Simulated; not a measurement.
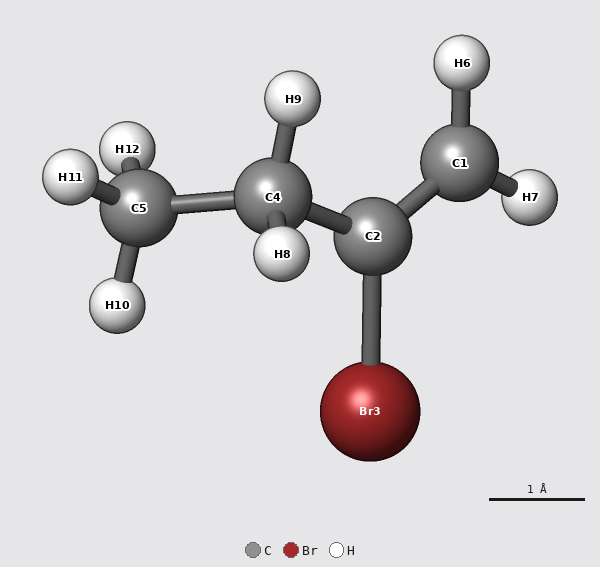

**Figure 1.** The starting structure (ball-and-stick view, seen at a tilt; atoms are numbered from 1 in the order of the input). Bond lengths as drawn: Br–C 1.90 Å, C–C 1.32 to 1.52 Å and C–H 1.08 to 1.09 Å.

**Run report: C4H7Br, molecular dynamics**

C4H7Br, computed with RKS BLYP/6-31G*.

The geometry comes from this level: PBE0-D4/def2-TZVP. Figures and captions count atoms from 1; the log counts them from 0 in places.

## What the program printed
```
Functional definition: BLYP
  name "BLYP"
  cite "Becke, Phys. Rev. A 38, 3098 (1988) doi:10.1103/PhysRevA.38.3098"
  cite "Lee, Yang & Parr, Phys. Rev. B 37, 785 (1988) doi:10.1103/PhysRevB.37.785"
  parameter beta = 0.0042
  parameter a = 0.04918
  parameter b = 0.132
  parameter c = 0.2533
  parameter d = 0.349
  exchange = b88_x(beta = beta)
  correlation = lyp_c(a = a, b = b, c = c, d = d)
1326 factors; their error is unknown
mean field evaluation 1: about -74286.3791 eV, gradient 6.9e1 eV
mean field evaluation 2: about -74269.6857 eV, gradient 1.0e2 eV
mean field evaluation 4: about -74298.0242 eV, gradient 7.8e0 eV
mean field evaluation 8: about -74298.1622 eV, gradient 2.2e-1 eV
mean field evaluation 16: about -74298.0788 eV, gradient 7.3e-4 eV
mean field -74298.07879701 eV, -2730.4040347435 hartree, gradient 3.6e-5 eV, S^2 0.000000; 0 other end points of the search recorded, 0 dependent functions left out
the calculation of the forces begins
reference -74298.07909106 eV, -2730.4040455496 hartree; 33, 33 occupied and 76, 76 virtual orbitals, 1326 factors
md step     0: t =     0.00 fs  T =   641.7 K  F+E_penalty+E_count = -74298.07879701 eV  E_kin = 0.995302 eV  (29 SCF iters)
these checks for a lower state are left out or cut short: starts, cluster_reference, orbital_swaps, neighbouring_geometries, increment
1326 factors; their error is unknown
mean field -74298.05499887 eV, -2730.4031601782 hartree, gradient 1.5e-5 eV, S^2 0.000000; 0 other end points of the search recorded, 0 dependent functions left out
[... from here on the field's lines of each further geometry are left out, up to the last ...]
md step     1: t =     0.50 fs  T =   615.7 K  F+E_penalty+E_count = -74298.05499887 eV  E_kin = 0.954957 eV  (32 SCF iters)
md step     2: t =     1.00 fs  T =   588.4 K  F+E_penalty+E_count = -74297.98300553 eV  E_kin = 0.912681 eV  (32 SCF iters)
md step     3: t =     1.50 fs  T =   527.5 K  F+E_penalty+E_count = -74297.87939310 eV  E_kin = 0.818230 eV  (32 SCF iters)
md step     4: t =     2.00 fs  T =   459.0 K  F+E_penalty+E_count = -74297.77020119 eV  E_kin = 0.712031 eV  (32 SCF iters)
md step     5: t =     2.50 fs  T =   385.9 K  F+E_penalty+E_count = -74297.69182120 eV  E_kin = 0.598511 eV  (33 SCF iters)
md step     6: t =     3.00 fs  T =   360.7 K  F+E_penalty+E_count = -74297.65841619 eV  E_kin = 0.559428 eV  (33 SCF iters)
md step     7: t =     3.50 fs  T =   350.6 K  F+E_penalty+E_count = -74297.65005005 eV  E_kin = 0.543759 eV  (33 SCF iters)
md step     8: t =     4.00 fs  T =   350.7 K  F+E_penalty+E_count = -74297.64896110 eV  E_kin = 0.544012 eV  (33 SCF iters)
md step     9: t =     4.50 fs  T =   354.2 K  F+E_penalty+E_count = -74297.64523259 eV  E_kin = 0.549400 eV  (33 SCF iters)
md step    10: t =     5.00 fs  T =   320.7 K  F+E_penalty+E_count = -74297.63271202 eV  E_kin = 0.497368 eV  (33 SCF iters)
md step    11: t =     5.50 fs  T =   294.0 K  F+E_penalty+E_count = -74297.61451718 eV  E_kin = 0.456038 eV  (33 SCF iters)
md step    12: t =     6.00 fs  T =   286.5 K  F+E_penalty+E_count = -74297.59329682 eV  E_kin = 0.444378 eV  (33 SCF iters)
md step    13: t =     6.50 fs  T =   271.5 K  F+E_penalty+E_count = -74297.57114184 eV  E_kin = 0.421193 eV  (33 SCF iters)
md step    14: t =     7.00 fs  T =   258.1 K  F+E_penalty+E_count = -74297.54988392 eV  E_kin = 0.400314 eV  (32 SCF iters)
md step    15: t =     7.50 fs  T =   241.1 K  F+E_penalty+E_count = -74297.53785912 eV  E_kin = 0.374050 eV  (33 SCF iters)
md step    16: t =     8.00 fs  T =   261.0 K  F+E_penalty+E_count = -74297.54592570 eV  E_kin = 0.404898 eV  (33 SCF iters)
md step    17: t =     8.50 fs  T =   282.9 K  F+E_penalty+E_count = -74297.57658646 eV  E_kin = 0.438769 eV  (51 SCF iters)
md step    18: t =     9.00 fs  T =   324.9 K  F+E_penalty+E_count = -74297.62971995 eV  E_kin = 0.504007 eV  (33 SCF iters)
md step    19: t =     9.50 fs  T =   372.7 K  F+E_penalty+E_count = -74297.70507107 eV  E_kin = 0.578057 eV  (33 SCF iters)
the calculation of the forces begins
reference -74297.78862576 eV, -2730.3933711469 hartree; 33, 33 occupied and 76, 76 virtual orbitals, 1326 factors
1326 factors; their error is unknown
mean field evaluation 192: about -74297.7883 eV, gradient 1.5e-5 eV
mean field -74297.78833051 eV, -2730.3933602966 hartree, gradient 1.5e-5 eV, S^2 0.000000; 1 other end points of the search recorded, 0 dependent functions left out
the calculation of the forces begins
reference -74297.78862576 eV, -2730.3933711469 hartree; 33, 33 occupied and 76, 76 virtual orbitals, 1326 factors
md step    20: t =    10.00 fs  T =   398.8 K  F+E_penalty+E_count = -74297.78833051 eV  E_kin = 0.618588 eV  (51 SCF iters)
```

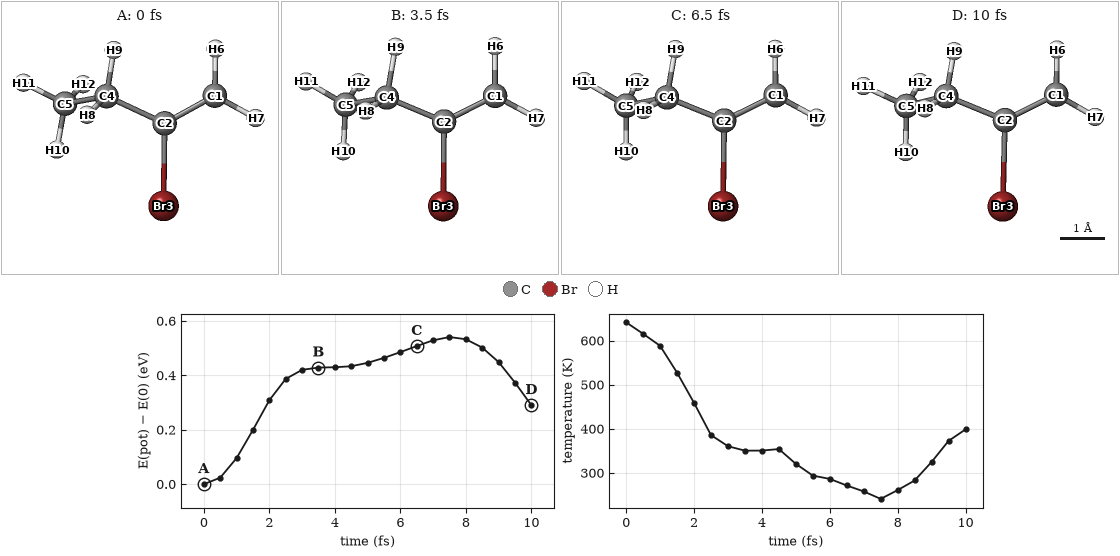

**Figure 2.** Frames of the molecular dynamics (ball-and-stick, seen at a tilt) above the curves, on which the letters mark them. The trajectory kept here has 21 frames over 10 fs. The temperature starts at 642 K, ranges from 241 to 642 K and averages 301 K over the second half. The potential energy ends 0.290 eV above its first value. After an unweighted best fit of the last frame on the first, the root-mean-square displacement is 0.12 Å, and H10 has moved furthest (0.21 Å).

```
Total energy: -74297.78862576 eV, -2730.3933711469 hartree
Atom 0 at     0.242695     1.789161     0.922151 Å, force    -0.094641    -0.938023     0.084652 eV/Å
Atom 1 at     0.440808     0.488155     0.710590 Å, force     1.940034     0.045757    -0.123024 eV/Å
Atom 2 at     2.337872    -0.134949     0.711434 Å, force     0.193394     0.092838     0.115908 eV/Å
Atom 3 at    -0.471552    -0.577272     0.277290 Å, force     0.051867    -1.098007     1.037930 eV/Å
Atom 4 at    -0.236981    -1.070620    -1.145047 Å, force    -0.813246    -0.589954    -0.509922 eV/Å
Atom 5 at    -0.777556     2.065222     1.032695 Å, force    -1.110608     0.775891    -0.096222 eV/Å
Atom 6 at     1.022341     2.503752     1.065323 Å, force     0.530729     0.525936     0.265174 eV/Å
Atom 7 at    -0.557282    -1.434121     1.030091 Å, force     0.470542     0.679931    -0.764478 eV/Å
Atom 8 at    -1.411740    -0.108655     0.306834 Å, force    -2.049934     0.684809     0.045766 eV/Å
Atom 9 at     0.813789    -1.341836    -1.287515 Å, force    -0.053812    -0.608477    -0.141952 eV/Å
Atom 10 at    -0.989456    -1.886487    -1.323178 Å, force     0.901749     0.042477    -0.077650 eV/Å
Atom 11 at    -0.473034    -0.319570    -1.913497 Å, force     0.033925     0.386821     0.163819 eV/Å
Dipole moment:    -0.453552     0.077421    -0.065146 e Å
```

## Trajectory as extended XYZ (Å, eV, eV/Å), 8 of the 21 frames kept, from step=0 to step=20
```
12
Properties=species:S:1:pos:R:3:forces:R:3 step=0 time_fs=0.0 energy=-74298.07880 temperature=641.7
C     0.2737    1.7611    0.8915   -0.1310   0.7815   0.1629
C     0.5279    0.4897    0.6313   -0.2360  -0.3255  -0.0689
Br    2.3223   -0.1392    0.7454    1.0520  -0.3309   0.1003
C    -0.4697   -0.5480    0.2411   -0.1599  -0.0828   0.1677
C    -0.2832   -1.0804   -1.1737   -0.0296  -0.1419  -0.2623
H    -0.7482    2.1206    0.8316   -0.3057   0.1751  -0.0021
H     1.0463    2.4661    1.1661    0.1860   0.2873   0.0923
H    -0.4163   -1.3763    0.9552   -0.0410  -0.2960   0.2183
H    -1.4623   -0.0989    0.3446   -0.3451   0.1093   0.0344
H     0.6966   -1.5461   -1.2916    0.2879  -0.1640  -0.0741
H    -1.0443   -1.8292   -1.4010   -0.2527  -0.2592  -0.1057
H    -0.3657   -0.2748   -1.9063   -0.0248   0.2473  -0.2627
12
Properties=species:S:1:pos:R:3:forces:R:3 step=3 time_fs=1.5 energy=-74297.87939 temperature=527.5
C     0.2753    1.7611    0.8906   -1.8549   1.0350   0.1368
C     0.5037    0.4852    0.6395    0.6925  -0.1149   0.1333
Br    2.3240   -0.1378    0.7415    0.8990  -0.2638   0.0849
C    -0.4540   -0.5564    0.2531   -2.4207   2.0369  -1.2931
C    -0.2750   -1.0814   -1.1654    0.7313   0.8261  -0.5594
H    -0.8008    2.1107    0.8721    1.0543  -0.1570  -0.0196
H     1.0391    2.4755    1.1398    0.3411   0.3716   0.1401
H    -0.4601   -1.3539    0.9221    0.1367  -1.7950   1.5602
H    -1.4993   -0.0676    0.3368    1.0635  -0.5956  -0.0720
H     0.7440   -1.4806   -1.2822   -0.1647  -0.3838  -0.1460
H    -1.0417   -1.7892   -1.3838   -0.5901  -1.2284  -0.1918
H    -0.3977   -0.3054   -1.9420    0.1120   0.2690   0.2267
12
Properties=species:S:1:pos:R:3:forces:R:3 step=6 time_fs=3.0 energy=-74297.65842 temperature=360.7
C     0.2734    1.7628    0.8921   -2.3707   1.1603   0.2820
C     0.4814    0.4810    0.6480    1.5097   0.2385   0.3315
Br    2.3260   -0.1362    0.7365    0.7668  -0.2032   0.0713
C    -0.4431   -0.5631    0.2624   -3.5071   2.3270  -1.5975
C    -0.2658   -1.0819   -1.1577    0.5764   1.1101  -0.9773
H    -0.8357    2.0917    0.9138    1.6663  -0.1691  -0.1070
H     1.0439    2.4905    1.1218    0.0705   0.1045   0.0671
H    -0.4906   -1.3647    0.9206    0.1678  -1.8476   1.6573
H    -1.5119   -0.0447    0.3264    1.5284  -0.9386  -0.0533
H     0.7761   -1.4225   -1.2807   -0.3384  -0.6207  -0.1989
H    -1.0490   -1.7755   -1.3732   -0.3236  -1.4595  -0.0945
H    -0.4325   -0.3321   -1.9688    0.2538   0.2983   0.6192
12
Properties=species:S:1:pos:R:3:forces:R:3 step=9 time_fs=4.5 energy=-74297.64523 temperature=354.2
C     0.2682    1.7669    0.8946   -2.0173   1.0998   0.4262
C     0.4640    0.4791    0.6606    2.1418   0.5275   0.4325
Br    2.3273   -0.1348    0.7308    0.6605  -0.1444   0.0817
C    -0.4384   -0.5646    0.2692   -3.9102   0.5716  -0.3888
C    -0.2543   -1.0797   -1.1510   -0.5624   0.3845  -1.2852
H    -0.8370    2.0735    0.9403    1.4663   0.0241  -0.1554
H     1.0467    2.5058    1.1192   -0.2238  -0.2035  -0.0256
H    -0.5128   -1.4115    0.9634    0.3186  -0.1033   0.2169
H    -1.4970   -0.0395    0.3199    1.3391  -0.9624  -0.0112
H     0.7963   -1.3768   -1.2760   -0.2688  -0.8436  -0.2546
H    -1.0725   -1.7909   -1.3674    0.7331  -0.8148   0.1911
H    -0.4577   -0.3607   -1.9853    0.3232   0.4645   0.7724
12
Properties=species:S:1:pos:R:3:forces:R:3 step=11 time_fs=5.5 energy=-74297.61452 temperature=294.0
C     0.2645    1.7715    0.8972   -1.4200   0.8161   0.4663
C     0.4555    0.4791    0.6693    2.4344   0.6733   0.4496
Br    2.3284   -0.1342    0.7270    0.5923  -0.1059   0.0896
C    -0.4379   -0.5651    0.2719   -3.7742  -0.4457   0.3199
C    -0.2467   -1.0766   -1.1478   -1.2710  -0.0815  -1.3901
H    -0.8207    2.0613    0.9582    0.8962   0.2575  -0.1654
H     1.0477    2.5133    1.1185   -0.3274  -0.3193  -0.0572
H    -0.5268   -1.4413    0.9990    0.4352   0.8194  -0.6022
H    -1.4755   -0.0474    0.3127    0.9068  -0.7980   0.0335
H     0.8030   -1.3536   -1.2761   -0.1029  -0.9533  -0.2834
H    -1.0824   -1.8073   -1.3635    1.2957  -0.3896   0.3144
H    -0.4700   -0.3713   -1.9898    0.3349   0.5271   0.8249
12
Properties=species:S:1:pos:R:3:forces:R:3 step=14 time_fs=7.0 energy=-74297.54988 temperature=258.1
C     0.2555    1.7787    0.9044    0.0247  -0.0885   0.3093
C     0.4476    0.4807    0.6829    2.5564   0.6592   0.3666
Br    2.3309   -0.1340    0.7222    0.4731  -0.0378   0.0991
C    -0.4433   -0.5675    0.2744   -2.7953  -1.3442   0.9729
C    -0.2387   -1.0726   -1.1456   -1.7812  -0.6266  -1.1982
H    -0.7798    2.0460    0.9824   -0.7491   0.7577  -0.0931
H     1.0405    2.5131    1.1060   -0.1535  -0.1552   0.0200
H    -0.5462   -1.4711    1.0400    0.5398   1.5130  -1.2852
H    -1.4367   -0.0653    0.3008   -0.1663  -0.3317   0.1012
H     0.8075   -1.3299   -1.2796    0.1481  -1.0502  -0.2783
H    -1.0795   -1.8339   -1.3545    1.6899   0.0317   0.3307
H    -0.4720   -0.3755   -1.9799    0.2134   0.6725   0.6549
12
Properties=species:S:1:pos:R:3:forces:R:3 step=17 time_fs=8.5 energy=-74297.57659 temperature=282.9
C     0.2495    1.7849    0.9123    0.7208  -0.8380   0.1103
C     0.4438    0.4836    0.6976    2.3610   0.3945   0.1422
Br    2.3343   -0.1344    0.7171    0.3431   0.0250   0.1070
C    -0.4557   -0.5721    0.2762   -1.0928  -1.6554   1.2200
C    -0.2358   -1.0712   -1.1449   -1.6448  -0.8193  -0.7630
H    -0.7594    2.0449    1.0068   -1.7732   1.0224  -0.0234
H     1.0302    2.5095    1.0840    0.2193   0.1978   0.1549
H    -0.5592   -1.4659    1.0493    0.5604   1.4089  -1.3072
H    -1.4065   -0.0907    0.2993   -1.5580   0.3743   0.1011
H     0.8088   -1.3239   -1.2805    0.2562  -0.9676  -0.2591
H    -1.0465   -1.8608   -1.3395    1.5237   0.1532   0.1809
H    -0.4736   -0.3598   -1.9504    0.0845   0.7041   0.3362
12
Properties=species:S:1:pos:R:3:forces:R:3 step=20 time_fs=10.0 energy=-74297.78833 temperature=398.8
C     0.2427    1.7892    0.9222   -0.0946  -0.9380   0.0847
C     0.4408    0.4882    0.7106    1.9400   0.0458  -0.1230
Br    2.3379   -0.1349    0.7114    0.1934   0.0928   0.1159
C    -0.4716   -0.5773    0.2773    0.0519  -1.0980   1.0379
C    -0.2370   -1.0706   -1.1450   -0.8132  -0.5900  -0.5099
H    -0.7776    2.0652    1.0327   -1.1106   0.7759  -0.0962
H     1.0223    2.5038    1.0653    0.5307   0.5259   0.2652
H    -0.5573   -1.4341    1.0301    0.4705   0.6799  -0.7645
H    -1.4117   -0.1087    0.3068   -2.0499   0.6848   0.0458
H     0.8138   -1.3418   -1.2875   -0.0538  -0.6085  -0.1420
H    -0.9895   -1.8865   -1.3232    0.9017   0.0425  -0.0776
H    -0.4730   -0.3196   -1.9135    0.0339   0.3868   0.1638
```

The run was set up as follows.

## Input
```yaml
crystal:
  periodic: [false, false, false]
  atoms:
    - {symbol: C, position_ang: [0.273659, 1.761124, 0.891528]}
    - {symbol: C, position_ang: [0.527908, 0.489702, 0.631299]}
    - {symbol: Br, position_ang: [2.322310, -0.139230, 0.745392]}
    - {symbol: C, position_ang: [-0.469719, -0.547994, 0.241061]}
    - {symbol: C, position_ang: [-0.283246, -1.080352, -1.173692]}
    - {symbol: H, position_ang: [-0.748167, 2.120638, 0.831612]}
    - {symbol: H, position_ang: [1.046339, 2.466075, 1.166101]}
    - {symbol: H, position_ang: [-0.416258, -1.376258, 0.955230]}
    - {symbol: H, position_ang: [-1.462286, -0.098904, 0.344630]}
    - {symbol: H, position_ang: [0.696569, -1.546052, -1.291585]}
    - {symbol: H, position_ang: [-1.044346, -1.829156, -1.401032]}
    - {symbol: H, position_ang: [-0.365665, -0.274794, -1.906345]}
basis:
  gaussian: {orbitals: "6-31G*"}
hamiltonian: {xc: {name: BLYP}}
md: {timestep: 0.5 fs, n_steps: 20, ensemble: nvt_langevin, temperature: 700, initial_velocities: maxwell_boltzmann, friction: 0.01, seed: 58}
```

Command:
```bash
dft run in.yaml --threads 4 --pin off --events-out ev --progress --plain --max-ram 10444MiB
```

## Key numbers

- outcome: finished
- mean temperature over the second half: 301 K
- trajectory: 20 steps, 10 fs
- ensemble: nvt_langevin
- temperature in the input: 700 K
- time step: 0.5 fs
- potential energy (last step): −74297.7886 eV
- SCF solution under orbital rotations (last step): stable
- largest force (length of the vector) (last step): 2.162 eV/Å
- dipole moment (last step): 2.23 D
- hardware: 4 threads of Intel Xeon @ 2.50GHz, 15 GiB of memory available, shared host
- wall time: 30 s (CPU time 1.8 min)
- peak memory: 0.18 GiB

## Notes

So short a trajectory is not equilibrated. The logged temperature at the start can lie below the typed one, since it is counted over all degrees of freedom. The temperature stays far from the 700 K of the thermostat over the second half: the run isn't equilibrated.
